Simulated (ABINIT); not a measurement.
# A GW run on BaTiO3 (P4mm) in ABINIT, with inputs changed

Aim: change inputs of a GW run on BaTiO3 (P4mm) and see what moves.

Main program and level: ABINIT 10.8.3; PBE and many-body steps on it, plane waves.

## Step 1: The starting structure

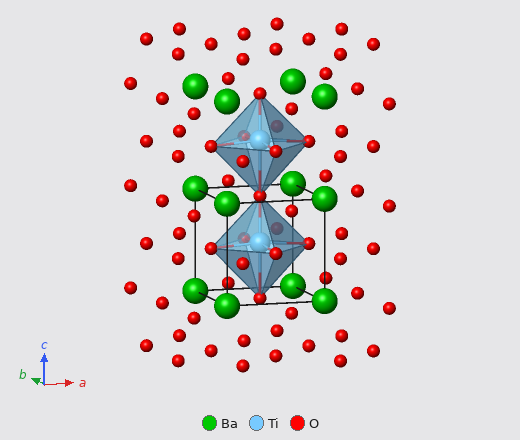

The cell as given, slightly off an axis (barium green, titanium blue, oxygen red). 1×1×2 cells are drawn. Some periodic images of atoms are drawn too.

The cell and positions come from the Crystallography Open Database and are kept as given unless a step says otherwise. Spin-orbit coupling is left out unless a step names it.

## Step 2: Screening, 4×4×4 mesh, 80 bands, screening to 108.8 eV

This step: ABINIT 10.8.3; RPA screening on PBE, plane waves, norm-conserving pseudopotentials.

The RPA dielectric matrix is built and inverted for each q.

run.abi

```
acell 3*1.0 Angstrom
rprim 
  3.990480000000 0.000000000000 0.000000000000
  0.000000000000 3.990480000000 0.000000000000
  0.000000000000 0.000000000000 4.023030000000
ntypat 3
znucl 56 22 8
natom 5
typat 1 2 3 3 3
xred 
  0.000000000000 0.000000000000 0.000000000000
  0.500000000000 0.500000000000 0.522000000000
  0.500000000000 0.500000000000 0.979000000000
  0.500000000000 0.000000000000 0.488000000000
  0.000000000000 0.500000000000 0.488000000000
pp_dirpath "pseudos"
pseudos "Ba.upf, Ti.upf, O.upf"
ecut 38
ngkpt 4 4 4
nshiftk 1
shiftk 0 0 0
kptopt 1
chksymbreak 0
istwfk *1
occopt 1
irdwfk 1
optdriver 3
nband 80
ecuteps 4
inclvkb 2
awtr 1
symchi 1
indata_prefix "in"
outdata_prefix "out"
tmpdata_prefix "tmp"
```

Run with:

```sh
OMP_NUM_THREADS=1 mpirun -n 4 abinit run.abi > log
```

The log of the run:

```text
.Version 10.8.3 of ABINIT. v10.8.2 released Aug 2026.

 Symmetries : space group P4 m m (# 99); Bravais tP (primitive tetrag.)
[... echo of the input left out ...]
== DATASET  1 ==================================================================
-   mpi_nproc: 4, omp_nthreads: 1 (-1 if OMP is not activated)

--- !DatasetInfo
iteration_state: {dtset: 1, }
dimensions: {natom: 5, nkpt: 18, mband: 80, nsppol: 1, nspinor: 1, nspden: 1, mpw: 4868, }
cutoff_energies: {ecut:  38.0, pawecutdg:  -1.0, }
electrons: {nelect:   4.00000000E+01, charge:   0.00000000E+00, occopt:   1.00000000E+00, tsmear:   1.00000000E-02, }

 SCREENING: Calculation of the susceptibility and dielectric matrices

 Based on a program developped by R.W. Godby, V. Olevano, G. Onida, and L. Reining.
 Incorporated in ABINIT by V. Olevano, G.-M. Rignanese, and M. Torrent.
.Using double precision arithmetic ; gwpc =  8

[... cell and pseudopotentials left out ...]
--------------------------------------------------------------------------------

 ==== K-mesh for the wavefunctions ====
 Number of points in the irreducible wedge :    18
[... list of points left out ...]
 Together with  8 symmetry operations and time-reversal symmetry
 yields    64 points in the full Brillouin Zone.

 ==== Q-mesh for the screening function ====
 Number of points in the irreducible wedge :    18
[... list of points left out ...]
 Together with  8 symmetry operations and time-reversal symmetry
 yields    64 points in the full Brillouin Zone.

 setmesh: FFT mesh size selected  =    27x   27x   27
          total number of points  =        19683

 vcoul_init : cutoff-mode = AUXILIARY_FUNCTION
 q-points for optical limit:   1
     1)      0.000010    0.000020    0.000030

- screening: taking advantage of time-reversal symmetry
- Maximum band index for partially occupied states nbvw = 20
- Remaining bands to be divided among processors   nbcw = 60
- Number of bands treated by each node ~15

 Number of electrons calculated from density =   40.0000; Expected =   40.0000
 average of density, n =  0.092525
 r_s =    1.3716
 omega_plasma =   29.3417 [eV]

 calculating chi0 at frequencies [eV] :
  1    0.000000E+00    0.000000E+00
  2    0.000000E+00    2.934172E+01

--------------------------------------------------------------------------------
  q-point number  1        q = ( 0.000000, 0.000000, 0.000000) [r.l.u.]
--------------------------------------------------------------------------------
[... chi0 elements left out ...]
 For q-point:  0.000010 0.000020 0.000030
  dielectric constant =   5.8021
  dielectric constant without local fields =   6.4139

  Average fulfillment of the sum rule on Im[epsilon] for q-point    1 :     52.04  [%]
[... wings left out ...]
  q-point number  2        q = ( 0.250000, 0.000000, 0.000000) [r.l.u.]
--------------------------------------------------------------------------------
[... chi0 elements left out ...]
  Average fulfillment of the sum rule on Im[epsilon] for q-point    2 :     68.00  [%]

 [... 16 further q-points ...]
```

It took 93 s on 4 MPI ranks of Arm Neoverse V1, shared host; peak memory 1.3 GiB.

Numbers from this step:

```
ε∞ with local fields, on this mesh, along the program's q direction : 5.802
the same without local fields                                       : 6.414
plasma frequency                                                    : 29.34 eV
plane waves in the screening matrix                                 : 171
```

Local fields lower ε∞ by 10 %. On a Γ-centred mesh this coarse the value itself is usually too large, while a short band sum pulls it down.

## Step 3: Base

The self-energy is evaluated for the states that the input lists, and the levels follow from it, in one-shot runs by the linearised quasiparticle equation.

This step: G0W0 on PBE, plane waves, norm-conserving pseudopotentials.

run.abi, as its differences from that of step 2:

```diff
@@ -26,8 +26,17 @@
 irdwfk 1
-optdriver 3
+optdriver 4
 nband 80
+gwcalctyp 0
+ecutsigx 38
+symsigma 1
+nkptgw 2
+kptgw 
+  0.5000000000 0.5000000000 0.5000000000
+  0.0000000000 0.0000000000 0.0000000000
+bdgw 
+  18 23
+  19 23
 ecuteps 4
-inclvkb 2
-awtr 1
-symchi 1
+irdscr 1
+ppmodel 1
 indata_prefix "in"
```

The log of the run:

```text
.Version 10.8.3 of ABINIT. v10.8.2 released Aug 2026.

 Symmetries : space group P4 m m (# 99); Bravais tP (primitive tetrag.)
[... echo of the input left out ...]
== DATASET  1 ==================================================================
-   mpi_nproc: 4, omp_nthreads: 1 (-1 if OMP is not activated)

--- !DatasetInfo
iteration_state: {dtset: 1, }
dimensions: {natom: 5, nkpt: 18, mband: 80, nsppol: 1, nspinor: 1, nspden: 1, mpw: 4868, }
cutoff_energies: {ecut:  38.0, pawecutdg:  -1.0, }
electrons: {nelect:   4.00000000E+01, charge:   0.00000000E+00, occopt:   1.00000000E+00, tsmear:   1.00000000E-02, }

 SIGMA: Calculation of the GW corrections

 Based on a program developped by R.W. Godby, V. Olevano, G. Onida, and L. Reining.
 Incorporated in ABINIT by V. Olevano, G.-M. Rignanese, and M. Torrent.
.Using double precision arithmetic ; gwpc =  8

[... cell and pseudopotentials left out ...]
--------------------------------------------------------------------------------

 ==== K-mesh for the wavefunctions ====
 Number of points in the irreducible wedge :    18
[... list of points left out ...]
 Together with  8 symmetry operations and time-reversal symmetry
 yields    64 points in the full Brillouin Zone.

 ==== Q-mesh for screening function ====
 Number of points in the irreducible wedge :    18
[... list of points left out ...]
 Together with  8 symmetry operations and time-reversal symmetry
 yields    64 points in the full Brillouin Zone.

 vcoul_init : cutoff-mode = AUXILIARY_FUNCTION
 q-points for optical limit:   1
     1)      0.000010    0.000020    0.000030
 setmesh: FFT mesh size selected  =    45x   45x   45
          total number of points  =        91125

 Number of electrons calculated from density =   40.0000; Expected =   40.0000
 average of density, n =  0.092525
 r_s =    1.3716
 omega_plasma =   29.3417 [eV]

 === KS Band Gaps ===
  >>>> For spin  1
   Minimum direct gap =   2.2217 [eV], located at k-point      :   0.0000  0.0000  0.0000
   Fundamental gap    =   1.8512 [eV], Top of valence bands at :   0.5000  0.5000  0.5000
                                       Bottom of conduction at :   0.0000  0.0000  0.0000
 SIGMA fundamental parameters:
 PLASMON POLE MODEL  1
 number of plane-waves for SigmaX                 4865
 number of plane-waves for SigmaC and W            171
 number of plane-waves for wavefunctions          4865
 number of bands                                    80
 number of independent spin polarizations            1
 number of spinorial components                      1
 number of k-points in IBZ                          18
 number of q-points in IBZ                          18
 number of symmetry operations                       8
 number of k-points in BZ                           64
 number of q-points in BZ                           64
 number of frequencies for dSigma/dE                 9
 frequency step for dSigma/dE [eV]                0.25
 number of omega for Sigma on real axis              0
 max omega for Sigma on real axis  [eV]           0.00
 zcut for avoiding poles [eV]                     0.10

 EPSILON^-1 parameters (SCR file):
 dimension of the eps^-1 matrix on file            171
 dimension of the eps^-1 matrix used               171
 number of plane-waves for wavefunctions          4865
 number of bands                                    80
 number of q-points in IBZ                          18
 number of frequencies                               2
 number of real frequencies                          1
 number of imag frequencies                          1

 matrix elements of self-energy operator (all in [eV])

 Perturbative Calculation

--- !SelfEnergy_ee
iteration_state: {dtset: 1, }
kpoint     : [   0.500,    0.500,    0.500, ]
spin       : 1
KS_gap     :    4.248
QP_gap     :    6.174
Delta_QP_KS:    1.926
data: !SigmaeeData |
     Band     E0 <VxcDFT>   SigX SigC(E0)      Z dSigC/dE  Sig(E)    E-E0       E
       18   6.542 -19.963 -24.993   5.215   0.767  -0.304 -19.821   0.142   6.684
       19   6.542 -19.963 -24.993   5.215   0.767  -0.304 -19.821   0.142   6.684
       20   6.718 -20.008 -25.051   5.269   0.766  -0.306 -19.835   0.173   6.890
       21  10.965 -21.853 -13.090  -5.950   0.746  -0.340 -19.754   2.099  13.064
       22  10.977 -21.854 -13.211  -5.798   0.749  -0.335 -19.723   2.131  13.108
       23  10.977 -21.854 -13.211  -5.798   0.749  -0.335 -19.723   2.131  13.108

--- !SelfEnergy_ee
iteration_state: {dtset: 1, }
kpoint     : [   0.000,    0.000,    0.000, ]
spin       : 1
KS_gap     :    2.222
QP_gap     :    3.811
Delta_QP_KS:    1.589
data: !SigmaeeData |
     Band     E0 <VxcDFT>   SigX SigC(E0)      Z dSigC/dE  Sig(E)    E-E0       E
       19   6.347 -20.006 -24.534   4.739   0.772  -0.296 -19.843   0.162   6.510
       20   6.347 -20.006 -24.534   4.739   0.772  -0.296 -19.843   0.162   6.510
       21   8.569 -18.775 -11.365  -5.173   0.783  -0.277 -17.023   1.752  10.321
       22   8.936 -19.060 -12.059  -4.737   0.782  -0.279 -17.290   1.770  10.707
       23   8.936 -19.060 -12.059  -4.737   0.782  -0.279 -17.290   1.770  10.707

== END DATASET(S) ==============================================================
================================================================================

 -outvars: echo values of variables after computation  --------
           etotal      0.0000000000E+00
            nband          80
             nkpt          18
          spgroup          99
 [... the other variables as echoed above ...]

 Calculation completed.
```

Elapsed: 12 s, on 4 MPI ranks; peak memory 1 GiB.

This step gave:

```
G0W0 gap on the points computed              : 3.431 eV
starting gap on the mesh                     : 1.851 eV
k of the valence top                         : 0.5, 0.5, 0.5
k of the conduction bottom                   : 0, 0, 0
Z at the valence top                         : 0.766
Z at the conduction bottom                   : 0.783
least direct G0W0 gap on the computed points : 3.811 eV
```

The gap on the mesh goes from 1.85 eV to 3.43 eV, a correction of +1.58 eV.

## Step 4: Exchange cutoff

run.abi, as its differences from that of step 3:

```diff
@@ -29,3 +29,3 @@
 gwcalctyp 0
-ecutsigx 38
+ecutsigx 5.7
 symsigma 1
```

The log of the run:

```text
.Version 10.8.3 of ABINIT. v10.8.2 released Aug 2026.

 Symmetries : space group P4 m m (# 99); Bravais tP (primitive tetrag.)
[... echo of the input left out ...]
== DATASET  1 ==================================================================
-   mpi_nproc: 4, omp_nthreads: 1 (-1 if OMP is not activated)

--- !DatasetInfo
iteration_state: {dtset: 1, }
dimensions: {natom: 5, nkpt: 18, mband: 80, nsppol: 1, nspinor: 1, nspden: 1, mpw: 4868, }
cutoff_energies: {ecut:  38.0, pawecutdg:  -1.0, }
electrons: {nelect:   4.00000000E+01, charge:   0.00000000E+00, occopt:   1.00000000E+00, tsmear:   1.00000000E-02, }

 SIGMA: Calculation of the GW corrections

 Based on a program developped by R.W. Godby, V. Olevano, G. Onida, and L. Reining.
 Incorporated in ABINIT by V. Olevano, G.-M. Rignanese, and M. Torrent.
.Using double precision arithmetic ; gwpc =  8

[... cell and pseudopotentials left out ...]
--------------------------------------------------------------------------------

 ==== K-mesh for the wavefunctions ====
 Number of points in the irreducible wedge :    18
[... list of points left out ...]
 Together with  8 symmetry operations and time-reversal symmetry
 yields    64 points in the full Brillouin Zone.

 ==== Q-mesh for screening function ====
 Number of points in the irreducible wedge :    18
[... list of points left out ...]
 Together with  8 symmetry operations and time-reversal symmetry
 yields    64 points in the full Brillouin Zone.

 vcoul_init : cutoff-mode = AUXILIARY_FUNCTION
 q-points for optical limit:   1
     1)      0.000010    0.000020    0.000030
 setmesh: FFT mesh size selected  =    30x   30x   30
          total number of points  =        27000

 Number of electrons calculated from density =   40.0000; Expected =   40.0000
[...]
number of omega for Sigma on real axis              0
 max omega for Sigma on real axis  [eV]           0.00
 zcut for avoiding poles [eV]                     0.10

 EPSILON^-1 parameters (SCR file):
 dimension of the eps^-1 matrix on file            171
 dimension of the eps^-1 matrix used               171
 number of plane-waves for wavefunctions          4865
 number of bands                                    80
 number of q-points in IBZ                          18
 number of frequencies                               2
 number of real frequencies                          1
 number of imag frequencies                          1

 matrix elements of self-energy operator (all in [eV])

 Perturbative Calculation

--- !SelfEnergy_ee
iteration_state: {dtset: 1, }
kpoint     : [   0.500,    0.500,    0.500, ]
spin       : 1
KS_gap     :    4.248
QP_gap     :    7.138
Delta_QP_KS:    2.890
data: !SigmaeeData |
     Band     E0 <VxcDFT>   SigX SigC(E0)      Z dSigC/dE  Sig(E)    E-E0       E
       18   6.542 -19.963 -23.506   5.215   0.767  -0.304 -18.681   1.282   7.824
       19   6.542 -19.963 -23.506   5.215   0.767  -0.304 -18.681   1.282   7.824
       20   6.718 -20.008 -23.560   5.269   0.766  -0.306 -18.693   1.315   8.033
[...]
--- !SelfEnergy_ee
iteration_state: {dtset: 1, }
kpoint     : [   0.000,    0.000,    0.000, ]
spin       : 1
KS_gap     :    2.222
QP_gap     :    4.373
Delta_QP_KS:    2.151
data: !SigmaeeData |
     Band     E0 <VxcDFT>   SigX SigC(E0)      Z dSigC/dE  Sig(E)    E-E0       E
[...]
22   8.936 -19.060  -9.880  -4.737   0.782  -0.279 -15.587   3.473  12.410
       23   8.936 -19.060  -9.880  -4.737   0.782  -0.279 -15.587   3.473  12.410

== END DATASET(S) ==============================================================
================================================================================

 -outvars: echo values of variables after computation  --------
           etotal      0.0000000000E+00
            nband          80
             nkpt          18
          spgroup          99
 [... the other variables as echoed above ...]

 Calculation completed.
```

Elapsed: 10 s, on 4 MPI ranks; peak memory 0.99 GiB; 41 s of CPU time.

Numbers from this step:

```
G0W0 gap on the points computed              : 4.006 eV
starting gap on the mesh                     : 1.851 eV
k of the valence top                         : 0.5, 0.5, 0.5
k of the conduction bottom                   : 0, 0, 0
Z at the valence top                         : 0.766
Z at the conduction bottom                   : 0.783
least direct G0W0 gap on the computed points : 4.372 eV
```

## Step 5: Smaller part of the screening matrix

run.abi, as its differences from that of step 4:

```diff
@@ -29,3 +29,3 @@
 gwcalctyp 0
-ecutsigx 5.7
+ecutsigx 38
 symsigma 1
@@ -38,3 +38,3 @@
   19 23
-ecuteps 4
+ecuteps 1
 irdscr 1
```

The log of the run:

```text
.Version 10.8.3 of ABINIT. v10.8.2 released Aug 2026.

 Symmetries : space group P4 m m (# 99); Bravais tP (primitive tetrag.)
[... echo of the input left out ...]
== DATASET  1 ==================================================================
-   mpi_nproc: 4, omp_nthreads: 1 (-1 if OMP is not activated)

--- !DatasetInfo
iteration_state: {dtset: 1, }
dimensions: {natom: 5, nkpt: 18, mband: 80, nsppol: 1, nspinor: 1, nspden: 1, mpw: 4868, }
cutoff_energies: {ecut:  38.0, pawecutdg:  -1.0, }
electrons: {nelect:   4.00000000E+01, charge:   0.00000000E+00, occopt:   1.00000000E+00, tsmear:   1.00000000E-02, }

 SIGMA: Calculation of the GW corrections

 Based on a program developped by R.W. Godby, V. Olevano, G. Onida, and L. Reining.
 Incorporated in ABINIT by V. Olevano, G.-M. Rignanese, and M. Torrent.
.Using double precision arithmetic ; gwpc =  8

[... cell and pseudopotentials left out ...]
--------------------------------------------------------------------------------

 ==== K-mesh for the wavefunctions ====
 Number of points in the irreducible wedge :    18
[... list of points left out ...]
 Together with  8 symmetry operations and time-reversal symmetry
 yields    64 points in the full Brillouin Zone.

 ==== Q-mesh for screening function ====
 Number of points in the irreducible wedge :    18
[... list of points left out ...]
 Together with  8 symmetry operations and time-reversal symmetry
 yields    64 points in the full Brillouin Zone.

 vcoul_init : cutoff-mode = AUXILIARY_FUNCTION
 q-points for optical limit:   1
     1)      0.000010    0.000020    0.000030
 setmesh: FFT mesh size selected  =    45x   45x   45
          total number of points  =        91125

 Number of electrons calculated from density =   40.0000; Expected =   40.0000
[...]
number of omega for Sigma on real axis              0
 max omega for Sigma on real axis  [eV]           0.00
 zcut for avoiding poles [eV]                     0.10

 EPSILON^-1 parameters (SCR file):
 dimension of the eps^-1 matrix on file            171
 dimension of the eps^-1 matrix used                19
 number of plane-waves for wavefunctions          4865
 number of bands                                    80
 number of q-points in IBZ                          18
 number of frequencies                               2
 number of real frequencies                          1
 number of imag frequencies                          1

 matrix elements of self-energy operator (all in [eV])

 Perturbative Calculation

--- !SelfEnergy_ee
iteration_state: {dtset: 1, }
kpoint     : [   0.500,    0.500,    0.500, ]
spin       : 1
KS_gap     :    4.248
QP_gap     :    7.830
Delta_QP_KS:    3.582
data: !SigmaeeData |
     Band     E0 <VxcDFT>   SigX SigC(E0)      Z dSigC/dE  Sig(E)    E-E0       E
       18   6.542 -19.963 -24.993   4.101   0.822  -0.217 -20.727  -0.764   5.778
       19   6.542 -19.963 -24.993   4.101   0.822  -0.217 -20.727  -0.764   5.778
       20   6.718 -20.008 -25.051   4.128   0.822  -0.217 -20.759  -0.752   5.966
[...]
--- !SelfEnergy_ee
iteration_state: {dtset: 1, }
kpoint     : [   0.000,    0.000,    0.000, ]
spin       : 1
KS_gap     :    2.222
QP_gap     :    5.250
Delta_QP_KS:    3.028
data: !SigmaeeData |
     Band     E0 <VxcDFT>   SigX SigC(E0)      Z dSigC/dE  Sig(E)    E-E0       E
[...]
22   8.936 -19.060 -12.059  -4.194   0.816  -0.226 -16.770   2.290  11.227
       23   8.936 -19.060 -12.059  -4.194   0.816  -0.226 -16.770   2.290  11.227

== END DATASET(S) ==============================================================
================================================================================

 -outvars: echo values of variables after computation  --------
           etotal      0.0000000000E+00
            nband          80
             nkpt          18
          spgroup          99
 [... the other variables as echoed above ...]

 Calculation completed.
```

The job ended after 5.9 s (4 MPI ranks; peak memory 0.28 GiB; 23 s of CPU time).

This step gave:

| Quantity | Value |
| --- | --- |
| G0W0 gap on the points computed | 5.042 eV |
| starting gap on the mesh | 1.851 eV |
| k of the valence top | 0.5, 0.5, 0.5 |
| k of the conduction bottom | 0, 0, 0 |
| Z at the valence top | 0.822 |
| Z at the conduction bottom | 0.815 |
| least direct G0W0 gap on the computed points | 5.250 eV |

[end of part 1 of 2]

[Paths, hosts, dates, memory and timing lines, banners, echoed tables and standing remarks are left out of the program output.]

[Logs are printed without paths, hosts, clocks, repeated set-up lines and the standing remarks that a program may print on its own settings, such as how far it seeks lower states.]

[Runs of the session that timed out or met a known fault of the program may be left out.]

[Hosts, paths, dates, database ids (printed as entryN), source tags and the programs' standing remarks are cut or masked in the printed files.]

[G0W0 gaps are taken among the corrected bands and points alone; a level outside them can change the order at an edge.]

[Where the unnamed code stands beside ABINIT at settings called matched, ABINIT's density can come from a denser mesh and the files from another edition; pairs whose starting gaps differed by over 0.03 eV were left out, so agreement reads better than it is.]
